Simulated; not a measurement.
# CH3Ga (triplet): CAM-B3LYP, wB97M-V, B2PLYP, RPA-PBE over vertical spin and charge gaps and displaced geometries, cc-pVDZ

How well do these functionals follow the top wave-function level for CH3Ga (triplet) over vertical spin and charge gaps and displaced geometries?

Program: an electronic-structure code, Gaussian basis. Level of theory: cc-pVDZ, all electrons in the functionals, frozen cores in the correlation of double hybrids and RPA. These are calculated values, not measurements.

The runs, in order: CAM-B3LYP, wB97M-V, B2PLYP, RPA-PBE, at charge 0, triplet; charge 0, singlet; charge 0, quintet; charge 1, doublet; charge 1, quartet; displaced geometry v1; displaced geometry v2 (not every functional at every point).

20 further runs of the same task are left out: 2 for a known fault of the program, 7 that didn't finish, 11 set aside as unsound or not needed. Runs told in other sessions of the task aren't counted.

### 1 The geometry

The geometry is a PBE0/def2-TZVP stationary point (not a proven minimum). No spin-orbit coupling is included. The filled d shell of Ga may be among the frozen orbitals whatever the setting's name suggests.

5 atoms, charge 0, spin multiplicity 3.

Atoms are counted from 1 here; the program's logs count them from 0.

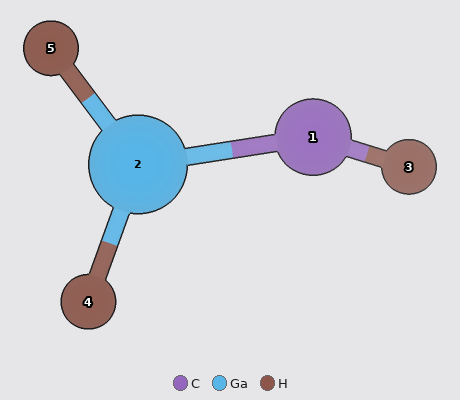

The structure; carbon purple, gallium blue, hydrogen brown; atoms are numbered from 1 in the order of the file.

No dispersion term is added; wB97M-V holds VV10 nonlocal correlation.

The geometry shown and the zero of energy belong to the point charge 0, triplet. The yardstick, UCCSDT(Q), and other wave-function levels (R restricted, U unrestricted, valence and pair active spaces) come from earlier runs.

### 2 CAM-B3LYP, charge 0, triplet

Contents of in.yaml:

```yaml
crystal:
  periodic: [false, false, false]
  atoms:
    - {symbol: C, position_ang: [0.000000, -0.088918, 1.623428]}
    - {symbol: Ga, position_ang: [0.000000, 0.009148, -0.287682]}
    - {symbol: H, position_ang: [0.000000, 0.334283, 2.622499]}
    - {symbol: H, position_ang: [0.000000, 1.420032, -0.970828]}
    - {symbol: H, position_ang: [0.000000, -1.327540, -1.096565]}
basis:
  gaussian: {orbitals: cc-pVDZ}
magnetization: {spin_polarized: true, initial_magnetization: 2}
hamiltonian: {xc: {name: CAM-B3LYP}}
```

Run with:

```
> dft run in.yaml --threads 1 --pin off --events-out ev --progress --plain --max-ram 2393MiB
```

The program printed, cut to the lines that bear on the results:

```text
Functional definition: CAM-B3LYP
  name "CAM-B3LYP"
  cite "Yanai, Tew & Handy, Chem. Phys. Lett. 393, 51 (2004) doi:10.1016/j.cplett.2004.06.011"
  cite "Iikura, Tsuneda, Yanai & Hirao, J. Chem. Phys. 115, 3540 (2001) doi:10.1063/1.1383587"
  cite "Becke, Phys. Rev. A 38, 3098 (1988) doi:10.1103/PhysRevA.38.3098"
  cite "Lee, Yang & Parr, Phys. Rev. B 37, 785 (1988) doi:10.1103/PhysRevB.37.785"
  cite "Vosko, Wilk & Nusair, Can. J. Phys. 58, 1200 (1980) doi:10.1139/p80-159"
[...]
  # Exact exchange under (alpha + beta erf(omega r))/r, Becke's under what is left of 1/r.
[...]
585 factors; integrals over basis functions are off by at most 7.7e-4 eV
193 factors; integrals over basis functions are off by at most 1.2e-5 eV
[...]
mean field -53461.32141649 eV, -1964.6673246710 hartree, gradient 5.5e-5 eV, S^2 2.007650; 0 other end points of the search recorded, 0 dependent functions left out
reference -53461.32152343 eV, -1964.6673286009 hartree; 21, 19 occupied and 35, 37 virtual orbitals, 585 factors
Total energy: -53461.32152343 eV, -1964.6673286009 hartree
```

It took 1.4 s on 1 thread of Intel Xeon 6975P-C, shared host.

From the report: ⟨S²⟩ of the determinant 2.008 (pure triplet: 2.00).

### 3 CAM-B3LYP, charge 0, quintet

Edit in.yaml of step 2 so:

```diff
@@ -10,3 +10,3 @@
   gaussian: {orbitals: cc-pVDZ}
-magnetization: {spin_polarized: true, initial_magnetization: 2}
+magnetization: {spin_polarized: true, initial_magnetization: 4}
 hamiltonian: {xc: {name: CAM-B3LYP}}
```

Launched as before.

The program printed, cut to the lines that bear on the results:

```text
Functional definition: CAM-B3LYP
  name "CAM-B3LYP"
  cite "Yanai, Tew & Handy, Chem. Phys. Lett. 393, 51 (2004) doi:10.1016/j.cplett.2004.06.011"
  cite "Iikura, Tsuneda, Yanai & Hirao, J. Chem. Phys. 115, 3540 (2001) doi:10.1063/1.1383587"
  cite "Becke, Phys. Rev. A 38, 3098 (1988) doi:10.1103/PhysRevA.38.3098"
  cite "Lee, Yang & Parr, Phys. Rev. B 37, 785 (1988) doi:10.1103/PhysRevB.37.785"
[...]
585 factors; integrals over basis functions are off by at most 7.7e-4 eV
193 factors; integrals over basis functions are off by at most 1.2e-5 eV
[...]
mean field -53455.38862236 eV, -1964.4492985079 hartree, gradient 4.3e-6 eV, S^2 6.019817; 3 other end points of the search recorded, 0 dependent functions left out
reference -53455.38873335 eV, -1964.4493025867 hartree; 22, 18 occupied and 34, 38 virtual orbitals, 585 factors
Total energy: -53455.38873335 eV, -1964.4493025867 hartree
```

Wall time 2.2 s (1 thread of Intel Xeon 6975P-C, shared host).

From the report: ⟨S²⟩ of the determinant 6.020 (pure quintet: 6.00).

From charge 0, triplet: +136.8 kcal/mol.

### 4 CAM-B3LYP, displaced geometry v1

Contents of in.yaml:

```yaml
crystal:
  periodic: [false, false, false]
  atoms:
    - {symbol: C, position_ang: [0.001952, -0.075878, 1.634425]}
    - {symbol: Ga, position_ang: [0.001119, 0.006046, -0.287838]}
    - {symbol: H, position_ang: [0.049083, 0.390491, 2.579729]}
    - {symbol: H, position_ang: [-0.053694, 1.413426, -0.983795]}
    - {symbol: H, position_ang: [-0.096078, -1.317967, -1.161022]}
basis:
  gaussian: {orbitals: cc-pVDZ}
magnetization: {spin_polarized: true, initial_magnetization: 2}
hamiltonian: {xc: {name: CAM-B3LYP}}
```

The command is unchanged.

The program printed, cut to the lines that bear on the results:

```text
Functional definition: CAM-B3LYP
  name "CAM-B3LYP"
  cite "Yanai, Tew & Handy, Chem. Phys. Lett. 393, 51 (2004) doi:10.1016/j.cplett.2004.06.011"
  cite "Iikura, Tsuneda, Yanai & Hirao, J. Chem. Phys. 115, 3540 (2001) doi:10.1063/1.1383587"
  cite "Becke, Phys. Rev. A 38, 3098 (1988) doi:10.1103/PhysRevA.38.3098"
  cite "Lee, Yang & Parr, Phys. Rev. B 37, 785 (1988) doi:10.1103/PhysRevB.37.785"
[...]
585 factors; integrals over basis functions are off by at most 8.0e-4 eV
194 factors; integrals over basis functions are off by at most 1.1e-5 eV
[...]
mean field -53461.27281129 eV, -1964.6655384627 hartree, gradient 6.8e-5 eV, S^2 2.007538; 0 other end points of the search recorded, 0 dependent functions left out
reference -53461.27291811 eV, -1964.6655423884 hartree; 21, 19 occupied and 35, 37 virtual orbitals, 585 factors
Total energy: -53461.27291811 eV, -1964.6655423884 hartree
```

Run time: 1.3 s. Hardware: 1 thread of Intel Xeon 6975P-C, shared host.

From the report: ⟨S²⟩ of the determinant 2.008 (pure triplet: 2.00).

From charge 0, triplet: +1.1 kcal/mol.

### 5 CAM-B3LYP, displaced geometry v2

Contents of in.yaml:

```yaml
crystal:
  periodic: [false, false, false]
  atoms:
    - {symbol: C, position_ang: [0.138026, -0.093407, 1.614560]}
    - {symbol: Ga, position_ang: [-0.026848, 0.013033, -0.284957]}
    - {symbol: H, position_ang: [0.049772, 0.305744, 2.617044]}
    - {symbol: H, position_ang: [0.132881, 1.336224, -0.958069]}
    - {symbol: H, position_ang: [0.029822, -1.430481, -1.186689]}
basis:
  gaussian: {orbitals: cc-pVDZ}
magnetization: {spin_polarized: true, initial_magnetization: 2}
hamiltonian: {xc: {name: CAM-B3LYP}}
```

Launched as before.

The program printed, cut to the lines that bear on the results:

```text
Functional definition: CAM-B3LYP
  name "CAM-B3LYP"
  cite "Yanai, Tew & Handy, Chem. Phys. Lett. 393, 51 (2004) doi:10.1016/j.cplett.2004.06.011"
  cite "Iikura, Tsuneda, Yanai & Hirao, J. Chem. Phys. 115, 3540 (2001) doi:10.1063/1.1383587"
  cite "Becke, Phys. Rev. A 38, 3098 (1988) doi:10.1103/PhysRevA.38.3098"
  cite "Lee, Yang & Parr, Phys. Rev. B 37, 785 (1988) doi:10.1103/PhysRevB.37.785"
[...]
585 factors; integrals over basis functions are off by at most 8.8e-4 eV
194 factors; integrals over basis functions are off by at most 1.0e-5 eV
[...]
mean field -53461.11485048 eV, -1964.6597335101 hartree, gradient 2.7e-5 eV, S^2 2.007608; 0 other end points of the search recorded, 0 dependent functions left out
reference -53461.11495756 eV, -1964.6597374452 hartree; 21, 19 occupied and 35, 37 virtual orbitals, 585 factors
Total energy: -53461.11495756 eV, -1964.6597374452 hartree
```

It took 1.4 s on 1 thread of Intel Xeon 6975P-C, shared host.

From the report: ⟨S²⟩ of the determinant 2.008 (pure triplet: 2.00).

From charge 0, triplet: +4.8 kcal/mol.

### 6 wB97M-V, charge 0, triplet

Contents of in.yaml:

```yaml
crystal:
  periodic: [false, false, false]
  atoms:
    - {symbol: C, position_ang: [0.000000, -0.088918, 1.623428]}
    - {symbol: Ga, position_ang: [0.000000, 0.009148, -0.287682]}
    - {symbol: H, position_ang: [0.000000, 0.334283, 2.622499]}
    - {symbol: H, position_ang: [0.000000, 1.420032, -0.970828]}
    - {symbol: H, position_ang: [0.000000, -1.327540, -1.096565]}
basis:
  gaussian: {orbitals: cc-pVDZ}
magnetization: {spin_polarized: true, initial_magnetization: 2}
hamiltonian: {xc: {name: wB97M-V}}
output: {forces: true, orbitals: {seedname: orbitals}}
```

Same command.

The program printed:

```text
Functional definition: wB97M-V
  name "wB97M-V"
  cite "Mardirossian & Head-Gordon, J. Chem. Phys. 144, 214110 (2016) doi:10.1063/1.4952647"
  cite "Becke, J. Chem. Phys. 107, 8554 (1997) doi:10.1063/1.475007"
  cite "Vydrov & Van Voorhis, J. Chem. Phys. 133, 244103 (2010) doi:10.1063/1.3521275"
  # Of w^i u^j: cxij and so on, Table III.
  parameter omega = 0.3/bohr
  parameter cx = 0.15
  parameter cx01 = 1.007
  parameter cx10 = 0.259
  parameter css00 = 0.443
  parameter css04 = -1.437
  parameter css10 = -4.535
  parameter css20 = -3.390
  parameter css43 = 4.278
  parameter cos00 = 1.000
  parameter cos10 = 1.358
  parameter cos20 = 2.924
  parameter cos21 = -8.812
  parameter cos60 = -1.390
  parameter cos61 = 9.142
  parameter b = 6.0
  parameter c = 0.01
  gx(w, u) = 1 - cx + cx01*u + cx10*w
  gss(w, u) = css00 + css04*u^4 + css10*w + css20*w^2 + css43*w^4*u^3
  gos(w, u) = cos00 + cos10*w + (cos20 + cos21*u)*w^2 + (cos60 + cos61*u)*w^6
  exchange = spin_sum(e_x_unif_sr(omega)*gx(b97_w, b97_u_x)) + cx*exact_x_sr(omega) + exact_x_lr(omega)
  correlation = spin_sum(e_c_pw_mod_same_spin*gss(b97_w, b97_u_same))
      + integral(e_c_pw_mod_opposite_spin*gos(b97_w_opposite, b97_u_opposite)) + vv10(b, c)
585 factors; integrals over basis functions are off by at most 7.7e-4 eV
181 factors; integrals over basis functions are off by at most 5.2e-6 eV
mean field evaluation 1: about -53454.0682 eV, gradient 1.3e1 eV
mean field evaluation 2: about -53454.7446 eV, gradient 8.0e0 eV
mean field evaluation 4: about -53455.1441 eV, gradient 2.8e-1 eV
mean field evaluation 8: about -53455.1714 eV, gradient 4.1e-2 eV
mean field evaluation 16: about -53455.1715 eV, gradient 8.7e-5 eV
mean field -53455.17145422 eV, -1964.4413177260 hartree, gradient 8.7e-5 eV, S^2 2.006295; 0 other end points of the search recorded, 0 dependent functions left out
the calculation of the forces begins
reference -53455.17149702 eV, -1964.4413192987 hartree; 21, 19 occupied and 35, 37 virtual orbitals, 585 factors
Total energy: -53455.17149702 eV, -1964.4413192987 hartree
Atom 0 at     0.000000    -0.088918     1.623428 Å, force     0.000000    -0.105033    -0.240285 eV/Å
Atom 1 at     0.000000     0.009148    -0.287682 Å, force    -0.000000    -0.005893    -0.146490 eV/Å
Atom 2 at     0.000000     0.334283     2.622499 Å, force    -0.000000     0.112511     0.318029 eV/Å
Atom 3 at     0.000000     1.420032    -0.970828 Å, force     0.000000    -0.049425     0.031547 eV/Å
Atom 4 at     0.000000    -1.327540    -1.096565 Å, force     0.000000     0.047841     0.037199 eV/Å
Dipole moment:    -0.000000     0.071431     0.066690 e Å
```

Run time: 4.7 s. Hardware: 1 thread of Intel Xeon 6975P-C, shared host; peak memory 0.25 GiB.

From the report: ⟨S²⟩ of the determinant 2.006 (pure triplet: 2.00).

### 7 wB97M-V, charge 0, singlet

Edit in.yaml of step 6 so:

```diff
@@ -10,4 +10,4 @@
   gaussian: {orbitals: cc-pVDZ}
-magnetization: {spin_polarized: true, initial_magnetization: 2}
+magnetization: {spin_polarized: true, initial_magnetization: 0}
 hamiltonian: {xc: {name: wB97M-V}}
-output: {forces: true, orbitals: {seedname: orbitals}}
+output: {orbitals: {seedname: orbitals}}
```

Same command.

The program printed, cut to the lines that bear on the results:

```text
Functional definition: wB97M-V
  name "wB97M-V"
  cite "Mardirossian & Head-Gordon, J. Chem. Phys. 144, 214110 (2016) doi:10.1063/1.4952647"
  cite "Becke, J. Chem. Phys. 107, 8554 (1997) doi:10.1063/1.475007"
  cite "Vydrov & Van Voorhis, J. Chem. Phys. 133, 244103 (2010) doi:10.1063/1.3521275"
  # Of w^i u^j: cxij and so on, Table III.
[...]
  gx(w, u) = 1 - cx + cx01*u + cx10*w
[...]
585 factors; integrals over basis functions are off by at most 7.7e-4 eV
181 factors; integrals over basis functions are off by at most 5.2e-6 eV
[...]
mean field -53454.62117270 eV, -1964.4210952530 hartree, gradient 4.4e-6 eV, S^2 0.931854; 6 other end points of the search recorded, 0 dependent functions left out
reference -53454.62121561 eV, -1964.4210968300 hartree; 20, 20 occupied and 36, 36 virtual orbitals, 585 factors
Total energy: -53454.62121561 eV, -1964.4210968300 hartree
```

Run time: 14 s. Hardware: 1 thread of Intel Xeon 6975P-C, shared host; peak memory 0.27 GiB.

From the report: ⟨S²⟩ of the determinant 0.932 (pure singlet: 0.00). The determinant of wB97M-V (⟨S²⟩ 0.93) is far from a pure spin state, so its energy mixes those of several spin states; that is harmless only where they are near-degenerate.

From charge 0, triplet: +12.7 kcal/mol.

### 8 wB97M-V, charge 0, quintet

Edit in.yaml of step 7 so:

```diff
@@ -10,4 +10,4 @@
   gaussian: {orbitals: cc-pVDZ}
-magnetization: {spin_polarized: true, initial_magnetization: 0}
+magnetization: {spin_polarized: true, initial_magnetization: 4}
 hamiltonian: {xc: {name: wB97M-V}}
-output: {orbitals: {seedname: orbitals}}
+output: {forces: true, orbitals: {seedname: orbitals}}
```

Launched as before.

The program printed:

```text
Functional definition: wB97M-V
  name "wB97M-V"
  cite "Mardirossian & Head-Gordon, J. Chem. Phys. 144, 214110 (2016) doi:10.1063/1.4952647"
  cite "Becke, J. Chem. Phys. 107, 8554 (1997) doi:10.1063/1.475007"
  cite "Vydrov & Van Voorhis, J. Chem. Phys. 133, 244103 (2010) doi:10.1063/1.3521275"
  # Of w^i u^j: cxij and so on, Table III.
  parameter omega = 0.3/bohr
  parameter cx = 0.15
  parameter cx01 = 1.007
  parameter cx10 = 0.259
  parameter css00 = 0.443
  parameter css04 = -1.437
  parameter css10 = -4.535
  parameter css20 = -3.390
  parameter css43 = 4.278
  parameter cos00 = 1.000
  parameter cos10 = 1.358
  parameter cos20 = 2.924
  parameter cos21 = -8.812
  parameter cos60 = -1.390
  parameter cos61 = 9.142
  parameter b = 6.0
  parameter c = 0.01
  gx(w, u) = 1 - cx + cx01*u + cx10*w
  gss(w, u) = css00 + css04*u^4 + css10*w + css20*w^2 + css43*w^4*u^3
  gos(w, u) = cos00 + cos10*w + (cos20 + cos21*u)*w^2 + (cos60 + cos61*u)*w^6
  exchange = spin_sum(e_x_unif_sr(omega)*gx(b97_w, b97_u_x)) + cx*exact_x_sr(omega) + exact_x_lr(omega)
  correlation = spin_sum(e_c_pw_mod_same_spin*gss(b97_w, b97_u_same))
      + integral(e_c_pw_mod_opposite_spin*gos(b97_w_opposite, b97_u_opposite)) + vv10(b, c)
585 factors; integrals over basis functions are off by at most 7.7e-4 eV
181 factors; integrals over basis functions are off by at most 5.2e-6 eV
mean field evaluation 1: about -53447.6941 eV, gradient 1.4e1 eV
mean field evaluation 2: about -53448.6712 eV, gradient 8.4e0 eV
mean field evaluation 4: about -53449.1115 eV, gradient 3.0e-1 eV
mean field evaluation 8: about -53449.1439 eV, gradient 4.8e-2 eV
mean field evaluation 16: about -53449.1448 eV, gradient 1.0e-2 eV
mean field evaluation 32: about -53448.9965 eV, gradient 6.4e-1 eV
mean field -53449.14486825 eV, -1964.2198447766 hartree, gradient 1.7e-5 eV, S^2 6.014085; 2 other end points of the search recorded, 0 dependent functions left out
the calculation of the forces begins
reference -53449.14490790 eV, -1964.2198462338 hartree; 22, 18 occupied and 34, 38 virtual orbitals, 585 factors
Total energy: -53449.14490790 eV, -1964.2198462338 hartree
Atom 0 at     0.000000    -0.088918     1.623428 Å, force     0.000000    -0.593984     0.946844 eV/Å
Atom 1 at     0.000000     0.009148    -0.287682 Å, force    -0.000000     0.773481     1.332546 eV/Å
Atom 2 at     0.000000     0.334283     2.622499 Å, force    -0.000000     0.179303     0.178339 eV/Å
Atom 3 at     0.000000     1.420032    -0.970828 Å, force     0.000000     0.208991    -1.291034 eV/Å
Atom 4 at     0.000000    -1.327540    -1.096565 Å, force     0.000000    -0.567791    -1.166694 eV/Å
Dipole moment:    -0.000000    -0.013180    -0.207322 e Å
```

It took 7.5 s on 1 thread of Intel Xeon 6975P-C, shared host; peak memory 0.25 GiB.

From the report: ⟨S²⟩ of the determinant 6.014 (pure quintet: 6.00).

From charge 0, triplet: +139.0 kcal/mol.

### 9 wB97M-V, charge 1, doublet

Edit in.yaml of step 8 so:

```diff
@@ -10,3 +10,4 @@
   gaussian: {orbitals: cc-pVDZ}
-magnetization: {spin_polarized: true, initial_magnetization: 4}
+total_charge: 1
+magnetization: {spin_polarized: true, initial_magnetization: 1}
 hamiltonian: {xc: {name: wB97M-V}}
```

Launched as before.

The program printed:

```text
Functional definition: wB97M-V
  name "wB97M-V"
  cite "Mardirossian & Head-Gordon, J. Chem. Phys. 144, 214110 (2016) doi:10.1063/1.4952647"
  cite "Becke, J. Chem. Phys. 107, 8554 (1997) doi:10.1063/1.475007"
  cite "Vydrov & Van Voorhis, J. Chem. Phys. 133, 244103 (2010) doi:10.1063/1.3521275"
  # Of w^i u^j: cxij and so on, Table III.
  parameter omega = 0.3/bohr
  parameter cx = 0.15
  parameter cx01 = 1.007
  parameter cx10 = 0.259
  parameter css00 = 0.443
  parameter css04 = -1.437
  parameter css10 = -4.535
  parameter css20 = -3.390
  parameter css43 = 4.278
  parameter cos00 = 1.000
  parameter cos10 = 1.358
  parameter cos20 = 2.924
  parameter cos21 = -8.812
  parameter cos60 = -1.390
  parameter cos61 = 9.142
  parameter b = 6.0
  parameter c = 0.01
  gx(w, u) = 1 - cx + cx01*u + cx10*w
  gss(w, u) = css00 + css04*u^4 + css10*w + css20*w^2 + css43*w^4*u^3
  gos(w, u) = cos00 + cos10*w + (cos20 + cos21*u)*w^2 + (cos60 + cos61*u)*w^6
  exchange = spin_sum(e_x_unif_sr(omega)*gx(b97_w, b97_u_x)) + cx*exact_x_sr(omega) + exact_x_lr(omega)
  correlation = spin_sum(e_c_pw_mod_same_spin*gss(b97_w, b97_u_same))
      + integral(e_c_pw_mod_opposite_spin*gos(b97_w_opposite, b97_u_opposite)) + vv10(b, c)
585 factors; integrals over basis functions are off by at most 7.7e-4 eV
181 factors; integrals over basis functions are off by at most 5.2e-6 eV
mean field evaluation 1: about -53442.4566 eV, gradient 2.2e1 eV
mean field evaluation 2: about -53443.3345 eV, gradient 1.9e1 eV
mean field evaluation 4: about -53445.8288 eV, gradient 6.0e-1 eV
mean field evaluation 8: about -53445.8725 eV, gradient 1.3e-1 eV
mean field evaluation 16: about -53445.8749 eV, gradient 7.4e-3 eV
mean field evaluation 32: about -53445.8749 eV, gradient 6.6e-6 eV
mean field -53445.87486710 eV, -1964.0996744509 hartree, gradient 6.6e-6 eV, S^2 0.776947; 3 other end points of the search recorded, 0 dependent functions left out
the calculation of the forces begins
reference -53445.87490969 eV, -1964.0996760159 hartree; 20, 19 occupied and 36, 37 virtual orbitals, 585 factors
Total energy: -53445.87490969 eV, -1964.0996760159 hartree
Atom 0 at     0.000000    -0.088918     1.623428 Å, force     0.000000     1.354684    -0.120821 eV/Å
Atom 1 at     0.000000     0.009148    -0.287682 Å, force    -0.000000    -1.048799    -1.879485 eV/Å
Atom 2 at     0.000000     0.334283     2.622499 Å, force    -0.000000    -0.527086     1.047225 eV/Å
Atom 3 at     0.000000     1.420032    -0.970828 Å, force     0.000000     0.035439     0.655923 eV/Å
Atom 4 at     0.000000    -1.327540    -1.096565 Å, force     0.000000     0.185762     0.297158 eV/Å
Dipole moment:    -0.000000     0.093185     0.761757 e Å
```

It took 7.5 s on 1 thread of Intel Xeon 6975P-C, shared host; peak memory 0.25 GiB.

From the report: ⟨S²⟩ of the determinant 0.777 (pure doublet: 0.75).

From charge 0, triplet: +214.4 kcal/mol.

### 10 wB97M-V, charge 1, quartet

Edit in.yaml of step 9 so:

```diff
@@ -11,4 +11,4 @@
 total_charge: 1
-magnetization: {spin_polarized: true, initial_magnetization: 1}
+magnetization: {spin_polarized: true, initial_magnetization: 3}
 hamiltonian: {xc: {name: wB97M-V}}
-output: {forces: true, orbitals: {seedname: orbitals}}
+output: {orbitals: {seedname: orbitals}}
```

The command is unchanged.

The program printed, cut to the lines that bear on the results:

```text
Functional definition: wB97M-V
  name "wB97M-V"
  cite "Mardirossian & Head-Gordon, J. Chem. Phys. 144, 214110 (2016) doi:10.1063/1.4952647"
  cite "Becke, J. Chem. Phys. 107, 8554 (1997) doi:10.1063/1.475007"
  cite "Vydrov & Van Voorhis, J. Chem. Phys. 133, 244103 (2010) doi:10.1063/1.3521275"
  # Of w^i u^j: cxij and so on, Table III.
[...]
  gx(w, u) = 1 - cx + cx01*u + cx10*w
[...]
585 factors; integrals over basis functions are off by at most 7.7e-4 eV
181 factors; integrals over basis functions are off by at most 5.2e-6 eV
[...]
mean field -53443.90693025 eV, -1964.0273541054 hartree, gradient 3.1e-5 eV, S^2 3.770182; 2 other end points of the search recorded, 0 dependent functions left out
reference -53443.90697150 eV, -1964.0273556212 hartree; 21, 18 occupied and 35, 38 virtual orbitals, 585 factors
Total energy: -53443.90697150 eV, -1964.0273556212 hartree
```

It took 7 s on 1 thread of Intel Xeon 6975P-C, shared host; peak memory 0.25 GiB.

From the report: ⟨S²⟩ of the determinant 3.770 (pure quartet: 3.75).

From charge 0, triplet: +259.8 kcal/mol.

(Continued in part 2 of 3.)
